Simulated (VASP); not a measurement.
# HfN: phonons from a supercell, part 3 of 3

Wanted: whether HfN is dynamically stable, and its vibrational spectrum. The start is a cell from a database of measured crystal structures.

VASP 6.6.1; PBEsol; plane waves and PAW (Hf_pv, N).

So far. Step 2 (Relax the host): The run ended after 3 ionic steps, 0.004 eV below its first step, once forces and stress met EDIFFG = -0.02. Step 3 (Tight relaxation): The run ended after 3 ionic steps, 0.000 eV below its first step, once forces and stress met EDIFFG = -0.002.

The database entry behind the starting cell differs from later determinations by our own check (about 0.3 % short), so it need not match the best structure at ambient conditions.

## (4) Force constants in the supercell (continued)

The phonon density of states has structure finer than the step of the table below, so its rows give means over 50 cm⁻¹, whole bins alone (the curve runs from -43.9 to 611 cm⁻¹). Peaks (cm⁻¹: height): 132.8: 0.0918, 159.0: 0.0557, 515.7: 0.0807, 551.7: 0.0530.

Phonon density of states against frequency; means over each step:

```tsv
frequency (cm⁻¹)	phonon density of states (states/cm⁻¹/cell)
0	2.1e-5
50	8.9e-4
100	0.0102
150	0.0447
200	0.00345
250	0
300	0
350	0
400	0
450	0
500	0.0298
550	0.0306
```

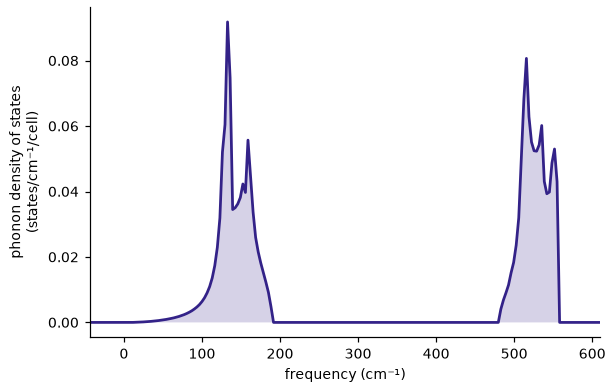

Phonon density of states, plotted against frequency.

Heat capacity at constant volume against temperature:

```tsv
temperature (K)	heat capacity at constant volume (J/K/mol of atoms)
0	0
50	3.86
125	11.1
175	14.3
225	16.9
300	19.5
350	20.7
400	21.5
475	22.4
525	22.8
600	23.3
650	23.5
700	23.7
775	23.9
825	24.0
875	24.1
950	24.3
1000	24.3
```

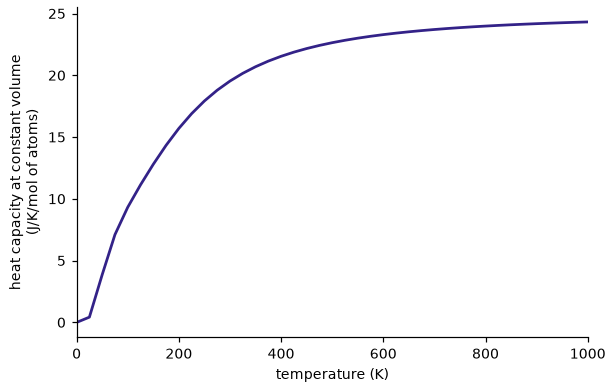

Heat capacity at constant volume against temperature.

Table of vibrational entropy by temperature:

```tsv
temperature (K)	vibrational entropy (J/K/mol of atoms)
0	0
100	5.92
200	14.5
300	21.6
400	27.6
500	32.5
600	36.7
700	40.3
800	43.5
900	46.3
1000	48.9
```

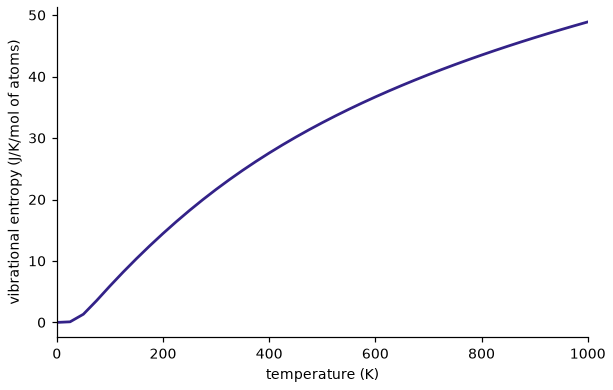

Vibrational entropy against temperature.

## (5) Modes at the zone centre

System of this step: HfN. It takes space group Fm-3m (No. 225, cubic). The conventional cell has a = 4.489 Å, b = 4.489 Å, c = 4.489 Å, α = 90.00°, β = 90.00°, γ = 90.00°. Nearest to Hf lie 6 N at 2.24 Å. Nearest to N lie 6 Hf at 2.24 Å. Farther neighbours and most contacts between anions are not listed.

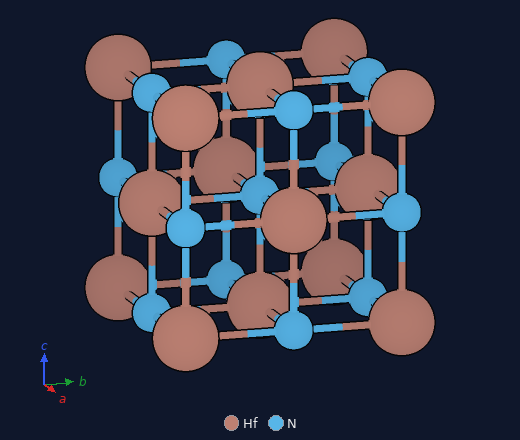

The cell of this step (hafnium pink, nitrogen blue). Some periodic images of atoms are drawn too.

Input file INCAR:

```
SYSTEM = HfN
PREC = Accurate
ENCUT = 480
EDIFF = 1E-07
NELM = 120
ISMEAR = 1
SIGMA = 0.2
LREAL = Auto
ALGO = Fast
GGA = PS
NBANDS = 13
LWAVE = .FALSE.
LCHARG = .FALSE.
IBRION = 6
NSW = 1
NFREE = 2
POTIM = 0.015
ISIF = 0
ADDGRID = .TRUE.
```

Input file POSCAR:

```
HfN
1.0
    0.0000000000      2.2445209864      2.2445209864
    2.2445209864      0.0000000000      2.2445209864
    2.2445209864      2.2445209864      0.0000000000
Hf N
1 1
Direct
    0.0000000000      0.0000000000      0.0000000000
    0.5000000000      0.5000000000      0.5000000000
```

Input file KPOINTS:

```
Automatic mesh
0
Gamma
9 9 9
0 0 0
```

Potentials, in the order of the species: Hf_pv and N (PBE family, release 64).

Launch:

```bash
> mpirun -np 4 vasp_std
```

The program printed:

```text
[banner, memory and clock lines left out]
running    4 mpi-ranks, on    1 nodes
 distrk:  each k-point on    4 cores,    1 groups
 distr:  one band on    1 cores,    4 groups

 POSCAR found type information on POSCAR HfN
 POSCAR found :  2 types and       2 ions
|                                                                             |
|               ----> ADVICE to this user running VASP <----                  |
|                                                                             |
|     You have a (more or less) 'small supercell' and for smaller cells       |
|     it is recommended to use the reciprocal-space projection scheme!        |
|     The real-space optimization is not efficient for small cells and it     |
|     is also less accurate ...                                               |
|     Therefore, set LREAL=.FALSE. in the INCAR file.                         |
|                                                                             |

 [... a notice as in an earlier step ...]

 LDA part: xc-table for (Slater+PW92), standard interpolation
|                                                                             |
|           W    W    AA    RRRRR   N    N  II  N    N   GGGG   !!!           |
|           W    W   A  A   R    R  NN   N  II  NN   N  G    G  !!!           |
|           W    W  A    A  R    R  N N  N  II  N N  N  G       !!!           |
|           W WW W  AAAAAA  RRRRR   N  N N  II  N  N N  G  GGG   !            |
|           WW  WW  A    A  R   R   N   NN  II  N   NN  G    G                |
|           W    W  A    A  R    R  N    N  II  N    N   GGGG   !!!           |
|                                                                             |
|     The number of bands has been changed from the values supplied in        |
|     The orbitals not found in the WAVECAR file will be initialized with     |
|     random numbers, which is usually adequate. For correlated               |
|     calculations, however, you should redo the groundstate calculation.     |
|     I found NBANDS = 13. Now, NBANDS = 16.                                  |
|                                                                             |

 POSCAR, INCAR and KPOINTS ok, starting setup
 FFT: planning ... GRIDC
 FFT: planning ... GRID_SOFT
 FFT: planning ... GRID
 WAVECAR not read
 entering main loop
       N       E                     dE             d eps       ncg     rms          rms(c)
DAV:   1     0.325012937322E+02    0.32501E+02   -0.72143E+03  1144   0.830E+02
DAV:   2    -0.243117559766E+02   -0.56813E+02   -0.52945E+02  1504   0.209E+02
DAV:   3    -0.257291113383E+02   -0.14174E+01   -0.14153E+01  1248   0.265E+01
DAV:   4    -0.257325240135E+02   -0.34127E-02   -0.34125E-02  1528   0.157E+00
DAV:   5    -0.257325363455E+02   -0.12332E-04   -0.12333E-04  1248   0.798E-02    0.522E+01
RMM:   6    -0.231313567412E+02    0.26012E+01   -0.35325E+00  1120   0.935E+00    0.425E+01
RMM:   7    -0.230276965042E+02    0.10366E+00   -0.22928E-01  1120   0.377E+00    0.246E+01
RMM:   8    -0.230065397443E+02    0.21157E-01   -0.91520E-02  1120   0.195E+00    0.278E+00
RMM:   9    -0.230029905002E+02    0.35492E-02   -0.16919E-02  1120   0.880E-01    0.257E+00
RMM:  10    -0.230022601017E+02    0.73040E-03   -0.11317E-03  1120   0.277E-01    0.381E-01
RMM:  11    -0.230022479421E+02    0.12160E-04   -0.83232E-05  1127   0.603E-02    0.380E-02
RMM:  12    -0.230022486240E+02   -0.68191E-06   -0.10371E-05  1128   0.222E-02    0.846E-02
RMM:  13    -0.230022478458E+02    0.77824E-06   -0.29384E-06  1110   0.104E-02    0.462E-03
RMM:  14    -0.230022479225E+02   -0.76723E-07   -0.43934E-07   894   0.410E-03
   1 F= -.23002248E+02 E0= -.23000882E+02  d E =-.409822E-02
 Found     2 degrees of freedom:
 Finite differences POTIM= 0.01500 DOF=   2
 bond charge predicted
       N       E                     dE             d eps       ncg     rms          rms(c)
DAV:   1    -0.229995033509E+02    0.27445E-02   -0.31830E-01  2616   0.597E+00    0.470E-01
RMM:   2    -0.230007764178E+02   -0.12731E-02   -0.14089E-02  2400   0.880E-01    0.267E-01
RMM:   3    -0.230008625921E+02   -0.86174E-04   -0.78052E-04  2403   0.239E-01    0.728E-02
RMM:   4    -0.230008662541E+02   -0.36620E-05   -0.64517E-05  2446   0.684E-02    0.889E-03
RMM:   5    -0.230008671650E+02   -0.91086E-06   -0.98978E-06  2346   0.263E-02    0.712E-03
RMM:   6    -0.230008672937E+02   -0.12873E-06   -0.14023E-06  2210   0.914E-03    0.269E-03
RMM:   7    -0.230008673105E+02   -0.16788E-07   -0.24643E-07  1877   0.365E-03
   2 F= -.23000867E+02 E0= -.22999487E+02  d E =-.414120E-02
[...]
3 F= -.23000867E+02 E0= -.22999487E+02  d E =-.414119E-02
[...]
4 F= -.23000892E+02 E0= -.22999512E+02  d E =-.414122E-02
 Finite differences progress:
  Degree of freedom:   2/  2
  Displacement:        1/  2
  Total:               3/  4
 bond charge predicted
       N       E                     dE             d eps       ncg     rms          rms(c)
DAV:   1    -0.230012518965E+02   -0.35985E-03   -0.26561E+00  2408   0.909E+00    0.844E-01
RMM:   2    -0.230012842811E+02   -0.32385E-04   -0.14272E-02  2400   0.792E-01    0.498E-01
RMM:   3    -0.230008879704E+02    0.39631E-03   -0.14292E-03  2400   0.240E-01    0.851E-02
RMM:   4    -0.230008935112E+02   -0.55408E-05   -0.87670E-05  2405   0.722E-02    0.401E-02
RMM:   5    -0.230008921913E+02    0.13199E-05   -0.84578E-06  2415   0.227E-02    0.529E-03
RMM:   6    -0.230008921044E+02    0.86888E-07   -0.11340E-06  2308   0.726E-03    0.308E-03
RMM:   7    -0.230008921061E+02   -0.16416E-08   -0.18991E-07  1882   0.280E-03
   5 F= -.23000892E+02 E0= -.22999512E+02  d E =-.414121E-02
 Finite differences progress:
  Degree of freedom:   2/  2
  Displacement:        2/  2
  Total:               4/  4
```

Elapsed: 30 s, on 4 MPI ranks of AMD EPYC 7R43, shared host; peak memory 0.57 GiB.

From OUTCAR (step 5):

```text
   k-points           NKPTS =     35   k-points in BZ     NKDIM =     35   number of bands    NBANDS=     16

   NELECT =      15.0000    total number of electrons

 E-fermi :   8.3468

 k-point     1 :       0.0000    0.0000    0.0000
  band No.  band energies     occupation
    ...
      6       5.3616      2.00000
      7       5.3621      2.00000
      8       7.9874      2.02909
      9       7.9917      2.03078
     10       7.9917      2.03078
     11      10.3604     -0.00000
     12      10.3654     -0.00000
     13      10.3696     -0.00000
     14      17.9554      0.00000
     15      20.7127      0.00000
    ...

 POSITION                                       TOTAL-FORCE (eV/Angst)
 -----------------------------------------------------------------------------------
      0.00000      0.00000      0.00000        -0.181988      0.000000      0.000000
      2.22952      2.24452      2.24452         0.181988      0.000000      0.000000
 -----------------------------------------------------------------------------------
    total drift:                               -0.000705     -0.000000     -0.000000

  FREE ENERGIE OF THE ION-ELECTRON SYSTEM (eV)
  ---------------------------------------------------
  free  energy   TOTEN  =       -23.0008921061 eV

  energy  without entropy=      -22.9967508937  energy(sigma->0) =      -22.99951170

   1 f  =   15.112207 THz    94.952795 2PiTHz  504.088954 cm-1    62.499037 meV
             X         Y         Z           dx          dy          dz
      0.000000  0.000000  0.000000     0.000000    0.000000   -0.269751
      2.244521  2.244521  2.244521     0.000000    0.000000    0.962930

   2 f  =   15.112207 THz    94.952795 2PiTHz  504.088954 cm-1    62.499037 meV
             X         Y         Z           dx          dy          dz
      0.000000  0.000000  0.000000     0.042485    0.266385    0.000000
      2.244521  2.244521  2.244521    -0.151658   -0.950912    0.000000

   3 f  =   15.112207 THz    94.952795 2PiTHz  504.088954 cm-1    62.499037 meV
             X         Y         Z           dx          dy          dz
      0.000000  0.000000  0.000000     0.266385   -0.042485   -0.000000
      2.244521  2.244521  2.244521    -0.950912    0.151658   -0.000000

   4 f/i=    0.000871 THz     0.005473 2PiTHz    0.029057 cm-1     0.003603 meV
             X         Y         Z           dx          dy          dz
      0.000000  0.000000  0.000000    -0.014215   -0.958250    0.093751
      2.244521  2.244521  2.244521    -0.003982   -0.268440    0.026263

   5 f/i=    0.000871 THz     0.005473 2PiTHz    0.029057 cm-1     0.003603 meV
             X         Y         Z           dx          dy          dz
      0.000000  0.000000  0.000000     0.962825   -0.014144    0.001425
      2.244521  2.244521  2.244521     0.269722   -0.003962    0.000399

   6 f/i=    0.000871 THz     0.005473 2PiTHz    0.029057 cm-1     0.003603 meV
             X         Y         Z           dx          dy          dz
      0.000000  0.000000  0.000000     0.000041   -0.093762   -0.958354
      2.244521  2.244521  2.244521     0.000012   -0.026266   -0.268470

[... 5 parts as in an earlier step ...]

[... 12 further parts left out ...]
```

This step gave:

| Property | Result |
| --- | --- |
| electrons | 15 |

Modes at Γ, with each element's share of the kinetic energy:

```tsv
mode	frequency (cm⁻¹)	symmetry	Hf %	N %
1	0.0	acoustic	93	7
2	0.0	acoustic	93	7
3	0.0	acoustic	93	7
4	504.1	T1u	7	93
5	504.1	T1u	7	93
6	504.1	T1u	7	93
```

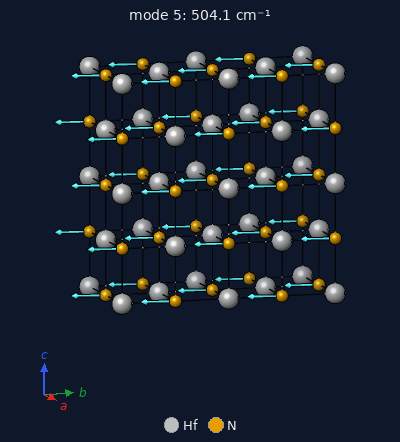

Displacement patterns of mode 5 at Γ; arrows are exaggerated. 1×2×2 conventional cells are drawn. Some periodic images of atoms are drawn too.

## (6) Modes at the zone centre, bad settings

INCAR, as its differences from that of step 5:

```diff
@@ -3,3 +3,3 @@
 ENCUT = 480
-EDIFF = 1E-07
+EDIFF = 0.001
 NELM = 120
```

POSCAR is that of step 5.

KPOINTS is that of step 5.

Launch:

```bash
> mpirun -np 4 vasp_std
```

The program printed:

```text
[banner, memory and clock lines left out]
running    4 mpi-ranks, on    1 nodes
 distrk:  each k-point on    4 cores,    1 groups
 distr:  one band on    1 cores,    4 groups

 POSCAR found type information on POSCAR HfN
 POSCAR found :  2 types and       2 ions
 [... a notice as in an earlier step ...]

 [... a notice as in an earlier step ...]

 LDA part: xc-table for (Slater+PW92), standard interpolation
 [... a notice as in an earlier step ...]

 POSCAR, INCAR and KPOINTS ok, starting setup
 FFT: planning ... GRIDC
 FFT: planning ... GRID_SOFT
 FFT: planning ... GRID
 WAVECAR not read
 entering main loop
       N       E                     dE             d eps       ncg     rms          rms(c)
[... 4 cycles as in an earlier step ...]
DAV:   5    -0.257325354458E+02   -0.11432E-04   -0.11432E-04   968   0.798E-02    0.522E+01
RMM:   6    -0.231313219889E+02    0.26012E+01   -0.35322E+00  1120   0.936E+00    0.425E+01
RMM:   7    -0.230276908829E+02    0.10363E+00   -0.22936E-01  1120   0.377E+00    0.246E+01
RMM:   8    -0.230065405541E+02    0.21150E-01   -0.91512E-02  1120   0.195E+00    0.278E+00
RMM:   9    -0.230029900478E+02    0.35505E-02   -0.16916E-02  1079   0.880E-01    0.257E+00
RMM:  10    -0.230022603716E+02    0.72968E-03   -0.11297E-03   815   0.275E-01
   1 F= -.23002260E+02 E0= -.23000897E+02  d E =-.409083E-02
 Found     2 degrees of freedom:
 Finite differences POTIM= 0.01500 DOF=   2
 bond charge predicted
       N       E                     dE             d eps       ncg     rms          rms(c)
DAV:   1    -0.229994301283E+02    0.35599E-02   -0.31989E-01  2680   0.597E+00    0.472E-01
RMM:   2    -0.230007716288E+02   -0.13415E-02   -0.14783E-02  2208   0.888E-01    0.269E-01
RMM:   3    -0.230008626943E+02   -0.91066E-04   -0.82405E-04  1388   0.242E-01
   2 F= -.23000863E+02 E0= -.22999482E+02  d E =-.414185E-02
[...]
3 F= -.23000852E+02 E0= -.22999471E+02  d E =-.414269E-02
[...]
4 F= -.23000891E+02 E0= -.22999510E+02  d E =-.414278E-02
 Finite differences progress:
  Degree of freedom:   2/  2
  Displacement:        1/  2
  Total:               3/  4
 bond charge predicted
       N       E                     dE             d eps       ncg     rms          rms(c)
DAV:   1    -0.230012058092E+02   -0.41014E-03   -0.26631E+00  2408   0.911E+00    0.821E-01
RMM:   2    -0.230012731417E+02   -0.67332E-04   -0.14183E-02  2102   0.792E-01    0.488E-01
RMM:   3    -0.230008887819E+02    0.38436E-03   -0.13887E-03  1710   0.234E-01
   5 F= -.23000889E+02 E0= -.22999508E+02  d E =-.414142E-02
 Finite differences progress:
  Degree of freedom:   2/  2
  Displacement:        2/  2
  Total:               4/  4
```

Elapsed: 17 s, on 4 MPI ranks; peak memory 0.57 GiB.

OUTCAR, selected parts (step 6):

```text
   NELECT =      15.0000    total number of electrons

 E-fermi :   8.3468

 k-point     1 :       0.0000    0.0000    0.0000
  band No.  band energies     occupation
    ...
      6       5.3623      2.00000
      7       5.3629      2.00000
      8       7.9872      2.02903
      9       7.9915      2.03070
     10       7.9915      2.03070
     11      10.3603     -0.00000
     12      10.3652     -0.00000
     13      10.3698     -0.00000
     14      17.9553      0.00000
     15      20.7120      0.00000
    ...

 POSITION                                       TOTAL-FORCE (eV/Angst)
 -----------------------------------------------------------------------------------
      0.00000      0.00000      0.00000        -0.171038      0.000000      0.000000
      2.22952      2.24452      2.24452         0.171038      0.000000      0.000000
 -----------------------------------------------------------------------------------
    total drift:                               -0.028979      0.000001      0.000001

  FREE ENERGIE OF THE ION-ELECTRON SYSTEM (eV)
  ---------------------------------------------------
  free  energy   TOTEN  =       -23.0008887819 eV

  energy  without entropy=      -22.9967473585  energy(sigma->0) =      -22.99950831

   1 f  =   14.869213 THz    93.426023 2PiTHz  495.983569 cm-1    61.494097 meV
             X         Y         Z           dx          dy          dz
      0.000000  0.000000  0.000000     0.000000    0.277647    0.000000
      2.244521  2.244521  2.244521     0.000000   -0.960683    0.000000

   2 f  =   14.869213 THz    93.426023 2PiTHz  495.983569 cm-1    61.494097 meV
             X         Y         Z           dx          dy          dz
      0.000000  0.000000  0.000000    -0.277647    0.000000    0.000000
      2.244521  2.244521  2.244521     0.960683    0.000000    0.000000

   3 f  =   14.869213 THz    93.426023 2PiTHz  495.983569 cm-1    61.494097 meV
             X         Y         Z           dx          dy          dz
      0.000000  0.000000  0.000000     0.000000    0.000000   -0.277647
      2.244521  2.244521  2.244521     0.000000    0.000000    0.960683

   4 f/i=    0.122924 THz     0.772352 2PiTHz    4.100289 cm-1     0.508371 meV
             X         Y         Z           dx          dy          dz
      0.000000  0.000000  0.000000     0.960683    0.000000    0.000000
      2.244521  2.244521  2.244521     0.277647    0.000000    0.000000

   5 f/i=    0.122924 THz     0.772352 2PiTHz    4.100289 cm-1     0.508371 meV
             X         Y         Z           dx          dy          dz
      0.000000  0.000000  0.000000     0.000000   -0.960683    0.000000
      2.244521  2.244521  2.244521     0.000000   -0.277647    0.000000

   6 f/i=    0.122924 THz     0.772352 2PiTHz    4.100289 cm-1     0.508371 meV
             X         Y         Z           dx          dy          dz
      0.000000  0.000000  0.000000     0.000000    0.000000    0.960683
      2.244521  2.244521  2.244521     0.000000    0.000000    0.277647

[... 10 parts as in an earlier step ...]

[... 8 further parts left out ...]
```

CONTCAR:

```
HfN
   1.00000000000000
     0.0000000000000000    2.2445209864000000    2.2445209864000000
     2.2445209864000000    0.0000000000000000    2.2445209864000000
     2.2445209864000000    2.2445209864000000    0.0000000000000000
  Hf              N
     1     1
Direct
     0.0000000000000000    0.0000000000000000    0.0000000000000000
     0.5033414702047537    0.4966585297952463    0.4966585297952463
```

The fault in the input: loose electronic threshold. The run ended without an error.

## (7) Summary of results

```json
{
  "highest frequency": "556 cm⁻¹",
  "lowest frequency": "3.0e-6 cm⁻¹",
  "zero point energy": "61.9 meV/atom",
  "heat capacity 300": "19.5 J/K/mol of atoms",
  "entropy 300": "21.6 J/K/mol of atoms"
}
```

What this shows: The spectrum reaches 556 cm⁻¹, and its lowest point lies at 0 cm⁻¹. No mode is imaginary, so the structure is a local minimum as far as this supercell can tell. Frequencies between the wave vectors that fit the supercell are interpolated.

[Lines on the potential files, build, host, timing and source positions are cut from VASP's logs without a mark.]

[Logs are printed without paths, hosts, clocks, repeated set-up lines and the standing remarks that a program may print on its own settings, such as how far it seeks lower states.]

[Hosts, paths, dates, database ids (printed as entryN), source tags and the programs' standing remarks are cut or masked in the printed files.]

[Runs that stopped without an error message from VASP are left out.]
